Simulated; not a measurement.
# WP₂: Eliashberg function

WP₂, orthorhombic, space group Cmc2₁ (No. 36), with a = 3.151 Å, b = 11.137 Å and c = 4.951 Å. Computed with PBEsol: phonons by linear response on 4 × 4 × 3 wavevectors and couplings interpolated to a 16 × 16 × 12 mesh, at the computed lattice constants.

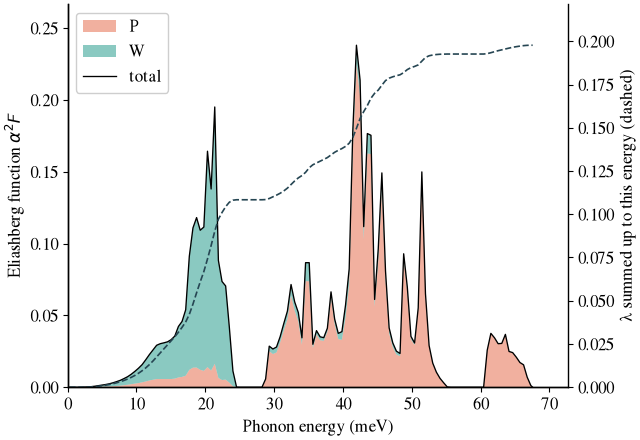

α²F counts the phonons at each energy, weighted by how strongly they scatter electrons at the Fermi level; λ is twice the integral of α²F(ω)/ω. The dashed line ends at λ = 0.20. Half of it comes from phonons under 22.1 meV, although α²F peaks at 42.0 meV: each phonon counts with one over its energy. W accounts for 51 % of λ. The logarithmic mean of the phonon energies, weighted by the coupling, is 25.4 meV. Halving the mesh of the coupling within this run changes λ by 11 %, so it is settled no better than that.

Spin–orbit coupling is left out; with W in the crystal it can change these values noticeably.

Measured cost: 7.2 min on 1 × NVIDIA GB200 (shared by up to 2 runs) with 16 threads of Arm Neoverse V2, shared host (DFPT phonons and electron-phonon coupling, PBEsol, P2W, 6 atoms, k-mesh 12×12×9, cutoff 420 eV, q-mesh 4×4×3, dense mesh 16×16×12).
